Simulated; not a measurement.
# C₂H₃Si− (SMILES C=C=[SiH-]): one structure at several levels

How do the functionals fare away from a minimum? The structure is a structure displaced at random from a GFN2-xTB minimum.

Method: single points in def2-TZVPPD; program: unnamed code, Gaussian basis.

Correlated methods freeze the cores.

## (1) The starting structure

SMILES `C=C=[SiH-]`, 6 atoms, charge -1, spin multiplicity 1.

Atoms are counted from 1 here; the program's logs count them from 0.

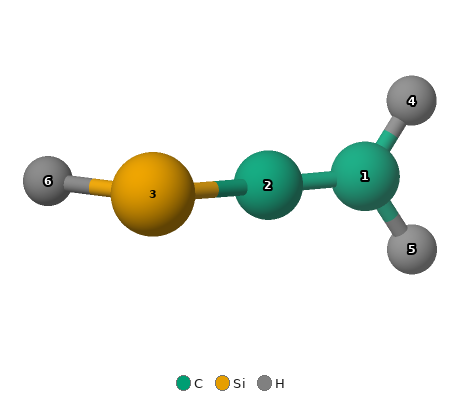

Start geometry, drawn with carbon teal, silicon amber, hydrogen grey; atoms are numbered from 1 in the order of the file.

Coordinates:

```
C    -0.7641   -0.0010   -0.8314
C     0.0743    0.0522    0.1067
Si    0.8526    0.3773    1.7007
H    -1.5631   -0.7152   -0.9403
H    -0.6864    0.6456   -1.7818
H     2.1133   -0.3996    1.7829
```

## (2) CCSD(T)/def2-TZVPPD

run/in.yaml reads:

```yaml
crystal:
  periodic: [false, false, false]
  atoms:
    - {symbol: C, position_ang: [-0.764100, -0.001000, -0.831400]}
    - {symbol: C, position_ang: [0.074300, 0.052200, 0.106700]}
    - {symbol: Si, position_ang: [0.852600, 0.377300, 1.700700]}
    - {symbol: H, position_ang: [-1.563100, -0.715200, -0.940300]}
    - {symbol: H, position_ang: [-0.686400, 0.645600, -1.781800]}
    - {symbol: H, position_ang: [2.113300, -0.399600, 1.782900]}
basis:
  gaussian: {orbitals: "def2-TZVPPD.json"}
total_charge: -1
correlation: {method: ccsd_t}
output: {forces: true}
```

The basis file named in the input lies beside it (Basis Set Exchange, JSON).

No record of the launch command was kept for these runs.

The log of the run (excerpt; [...] marks lines left out):

```text
Functional definition: HF
  name "HF"
  cite "Fock, Z. Phys. 61, 126 (1930) doi:10.1007/BF01340294"
  parent pbe
[...]
1001 factors; integrals over basis functions are off by at most 9.2e-4 eV
[...]
mean field -9968.61139400 eV, -366.3397117619 hartree, gradient 3.3e-6 eV, S^2 0.000000; 0 other end points of the search recorded, 0 dependent functions left out; unrestricted orbitals would lower it
7 core orbitals not correlated: weight in the atoms' cores, before any rotation towards them, 1.000 or more for the frozen orbitals, at most 0.000 for the correlated occupied ones
reference -9968.61139400 eV, -366.3397117619 hartree; 8, 8 occupied and 158, 158 virtual orbitals, 1001 factors
second order -12.20471086 eV of doubles, -0.00000000 eV of singles
cycle   1  -12.44758655 eV  change   -2.4e-1 eV  update   1.0e-1
[...]
cycle  13  -12.96136537 eV  change   -4.9e-6 eV  update   2.8e-6
perturbative correction -0.74224856 eV, -0.0272771313 hartree
[...]
Total energy: -9982.31500792 eV, -366.8433102850 hartree
Atom 0 at    -0.764100    -0.001000    -0.831400 Å, force    -2.578128     0.759308    -5.314080 eV/Å
Atom 1 at     0.074300     0.052200     0.106700 Å, force     3.847234     0.238623     4.964650 eV/Å
Atom 2 at     0.852600     0.377300     1.700700 Å, force    -1.347536     0.701836    -0.497981 eV/Å
Atom 3 at    -1.563100    -0.715200    -0.940300 Å, force    -0.478328    -0.461774     0.189661 eV/Å
Atom 4 at    -0.686400     0.645600    -1.781800 Å, force    -0.059743    -0.575304     1.136110 eV/Å
Atom 5 at     2.113300    -0.399600     1.782900 Å, force     0.616501    -0.662689    -0.478360 eV/Å
Dipole moment:    -0.228678    -0.186831    -0.501773 e Å
```

It took 48 s on 4 threads, shared host; peak memory 2.9 GiB.

## (3) PBE0-D4/def2-TZVPPD

run/in.yaml: that of step 2 with these lines changed.

```diff
@@ -12,3 +12,3 @@
 total_charge: -1
-correlation: {method: ccsd_t}
-output: {forces: true}
+hamiltonian: {xc: pbe0, dispersion: d4}
+output: {forces: true, orbitals: {seedname: orbitals}}
```

The log in run was not kept; the run's report gives a total energy of -9993.295401 eV.

Run time: 1.2 s. Hardware: 4 threads, shared host; peak memory 0.29 GiB.

## (4) wB97M-V/def2-TZVPPD

run/in.yaml: that of step 3 with these lines changed.

```diff
@@ -12,3 +12,3 @@
 total_charge: -1
-hamiltonian: {xc: pbe0, dispersion: d4}
-output: {forces: true, orbitals: {seedname: orbitals}}
+hamiltonian: {xc: {name: wB97M-V}}
+output: {forces: true}
```

The log in run was not kept; the run's report gives a total energy of -9997.612172 eV.

Run time: 4.3 s. Hardware: 4 threads, shared host; peak memory 0.39 GiB.

## (5) r2SCAN-D4/def2-TZVPPD

run/in.yaml: that of step 4 with these lines changed.

```diff
@@ -12,3 +12,3 @@
 total_charge: -1
-hamiltonian: {xc: {name: wB97M-V}}
+hamiltonian: {xc: r2scan, dispersion: d4}
 output: {forces: true}
```

The log in run was not kept; the run's report gives a total energy of -9997.228397 eV.

Wall time 2 s (4 threads, shared host); peak memory 0.18 GiB.

## (6) PBE-D4/def2-TZVPPD

run/in.yaml: that of step 5 with these lines changed.

```diff
@@ -12,3 +12,3 @@
 total_charge: -1
-hamiltonian: {xc: r2scan, dispersion: d4}
+hamiltonian: {xc: pbe, dispersion: d4}
 output: {forces: true}
```

The log of the run (excerpt; [...] marks lines left out):

```text
Functional definition: PBE
  name "PBE"
  cite "Perdew, Burke & Ernzerhof, Phys. Rev. Lett. 77, 3865 (1996) doi:10.1103/PhysRevLett.77.3865"
  parent pbe
[...]
830 factors; their error is unknown
[...]
mean field -9992.45448390 eV, -367.2159291544 hartree, gradient 1.7e-5 eV, S^2 0.000000; 0 other end points of the search recorded, 0 dependent functions left out
[...]
reference -9992.45452934 eV, -367.2159308244 hartree; 15, 15 occupied and 158, 158 virtual orbitals, 830 factors
Total energy: -9992.58595304 eV, -367.2207605561 hartree
Atom 0 at    -0.764100    -0.001000    -0.831400 Å, force    -2.045754     0.803283    -4.585335 eV/Å
Atom 1 at     0.074300     0.052200     0.106700 Å, force     3.632105     0.243438     4.788131 eV/Å
Atom 2 at     0.852600     0.377300     1.700700 Å, force    -1.579890     0.757112    -0.694137 eV/Å
Atom 3 at    -1.563100    -0.715200    -0.940300 Å, force    -0.710320    -0.635572     0.094798 eV/Å
Atom 4 at    -0.686400     0.645600    -1.781800 Å, force    -0.080525    -0.415671     0.837978 eV/Å
Atom 5 at     2.113300    -0.399600     1.782900 Å, force     0.784385    -0.752590    -0.441435 eV/Å
Dipole moment:    -0.216346    -0.178181    -0.465486 e Å
```

Wall time 1 s (4 threads, shared host); peak memory 0.16 GiB.

## (7) r2SCAN0-D4/def2-TZVPPD

run/in.yaml: that of step 6 with these lines changed.

```diff
@@ -12,3 +12,3 @@
 total_charge: -1
-hamiltonian: {xc: pbe, dispersion: d4}
+hamiltonian: {xc: {name: r2SCAN0}, dispersion: d4}
 output: {forces: true}
```

The log of the run (excerpt; [...] marks lines left out):

```text
Functional definition: r2SCAN0
  name "r2SCAN0"
  cite "Bursch, Neugebauer, Ehlert & Grimme, J. Chem. Phys. 156, 134105 (2022) doi:10.1063/5.0086040"
  cite "Furness, Kaplan, Ning, Perdew & Sun, J. Phys. Chem. Lett. 11, 8208 (2020) doi:10.1021/acs.jpclett.0c02405"
  cite "Furness, Kaplan, Ning, Perdew & Sun, J. Phys. Chem. Lett. 11, 9248 (2020) doi:10.1021/acs.jpclett.0c03077"
  parent r2scan
[...]
847 factors; their error is unknown
[...]
mean field -9996.69235408 eV, -367.3716680109 hartree, gradient 3.6e-5 eV, S^2 0.000000; 0 other end points of the search recorded, 0 dependent functions left out
[...]
reference -9996.69236510 eV, -367.3716684159 hartree; 15, 15 occupied and 158, 158 virtual orbitals, 847 factors
Total energy: -9996.72897591 eV, -367.3730138386 hartree
Atom 0 at    -0.764100    -0.001000    -0.831400 Å, force    -1.794655     0.777488    -4.495667 eV/Å
Atom 1 at     0.074300     0.052200     0.106700 Å, force     3.305572     0.317243     4.693330 eV/Å
Atom 2 at     0.852600     0.377300     1.700700 Å, force    -1.621437     0.565672    -1.123366 eV/Å
Atom 3 at    -1.563100    -0.715200    -0.940300 Å, force    -0.390508    -0.372659     0.194270 eV/Å
Atom 4 at    -0.686400     0.645600    -1.781800 Å, force    -0.078524    -0.638170     1.228899 eV/Å
Atom 5 at     2.113300    -0.399600     1.782900 Å, force     0.579551    -0.649573    -0.497467 eV/Å
Dipole moment:    -0.207450    -0.193331    -0.480066 e Å
```

It took 2 s on 4 threads, shared host; peak memory 0.31 GiB.

## (8) CAM-B3LYP-D4/def2-TZVPPD

run/in.yaml: that of step 7 with these lines changed.

```diff
@@ -12,3 +12,3 @@
 total_charge: -1
-hamiltonian: {xc: {name: r2SCAN0}, dispersion: d4}
+hamiltonian: {xc: {name: CAM-B3LYP}, dispersion: d4}
 output: {forces: true}
```

The log of the run (excerpt; [...] marks lines left out):

```text
Functional definition: CAM-B3LYP
  name "CAM-B3LYP"
  cite "Yanai, Tew & Handy, Chem. Phys. Lett. 393, 51 (2004) doi:10.1016/j.cplett.2004.06.011"
  cite "Iikura, Tsuneda, Yanai & Hirao, J. Chem. Phys. 115, 3540 (2001) doi:10.1063/1.1383587"
  cite "Becke, Phys. Rev. A 38, 3098 (1988) doi:10.1103/PhysRevA.38.3098"
  cite "Lee, Yang & Parr, Phys. Rev. B 37, 785 (1988) doi:10.1103/PhysRevB.37.785"
  cite "Vosko, Wilk & Nusair, Can. J. Phys. 58, 1200 (1980) doi:10.1139/p80-159"
[...]
  # Exact exchange under (alpha + beta erf(omega r))/r, Becke's under what is left of 1/r.
[...]
840 factors; their error is unknown
271 factors; integrals over basis functions are off by at most 2.5e-5 eV
[...]
mean field -9998.06869133 eV, -367.4222474719 hartree, gradient 7.0e-5 eV, S^2 0.000000; 0 other end points of the search recorded, 0 dependent functions left out
[...]
reference -9998.06881686 eV, -367.4222520850 hartree; 15, 15 occupied and 158, 158 virtual orbitals, 840 factors
Total energy: -9998.18050040 eV, -367.4263563795 hartree
Atom 0 at    -0.764100    -0.001000    -0.831400 Å, force    -1.721350     0.758783    -4.453289 eV/Å
Atom 1 at     0.074300     0.052200     0.106700 Å, force     3.277106     0.357379     4.721714 eV/Å
Atom 2 at     0.852600     0.377300     1.700700 Å, force    -1.605846     0.542204    -1.139987 eV/Å
Atom 3 at    -1.563100    -0.715200    -0.940300 Å, force    -0.444998    -0.415512     0.194568 eV/Å
Atom 4 at    -0.686400     0.645600    -1.781800 Å, force    -0.076920    -0.598249     1.172674 eV/Å
Atom 5 at     2.113300    -0.399600     1.782900 Å, force     0.572008    -0.644605    -0.495680 eV/Å
Dipole moment:    -0.197308    -0.180064    -0.442980 e Å
```

Wall time 1.5 s (4 threads, shared host); peak memory 0.34 GiB.

## (9) Comparison

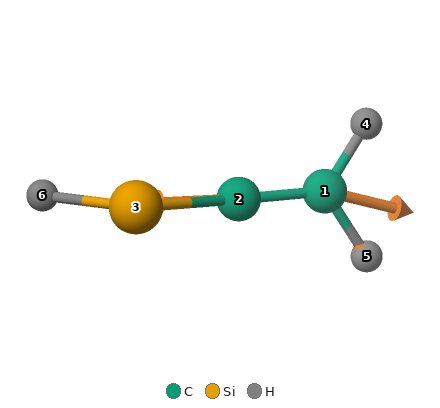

Forces at CCSD(T); the longest arrow is 6.29 eV/Å.

```tsv
method	RMS force component (eV/Å)	RMS error against CCSD(T) (eV/Å)	angle to CCSD(T) forces (°)
CCSD(T)	2.117	reference	reference
PBE0-D4	1.917	0.310	6.7
wB97M-V	1.958	0.266	6.0
r2SCAN-D4	1.916	0.288	5.9
PBE-D4	1.954	0.262	5.8
r2SCAN0-D4	1.894	0.347	7.6
CAM-B3LYP-D4	1.883	0.364	8.0
```

Cost and force error (times from a shared host):

```tsv
method	time	RMS force error (eV/Å)
CCSD(T)	48 s	0
PBE0-D4	1.2 s	0.310
wB97M-V	4.3 s	0.266
r2SCAN-D4	2 s	0.288
PBE-D4	1 s	0.262
r2SCAN0-D4	2 s	0.347
CAM-B3LYP-D4	1.5 s	0.364
```

## (10) Results

| quantity | value |
| --- | --- |
| RMS force component | 1.883 to 2.117 eV/Å over the methods |
| RMS force error | PBE0-D4 0.310, wB97M-V 0.266, r2SCAN-D4 0.288, PBE-D4 0.262, r2SCAN0-D4 0.347, CAM-B3LYP-D4 0.364 eV/Å |
| HOMO and LUMO, PBE0-D4 | -0.27 and 4.02 eV |
| T1 diagnostic | 0.019 |

**Reading.** For forces PBE-D4 does best and CAM-B3LYP-D4 worst. Frozen-core CCSD(T) forces in triple zeta carry basis errors of their own, and this is one geometry, so small gaps rank nothing. The restricted Hartree–Fock reference is unstable towards an unrestricted one at one or more of these structures.
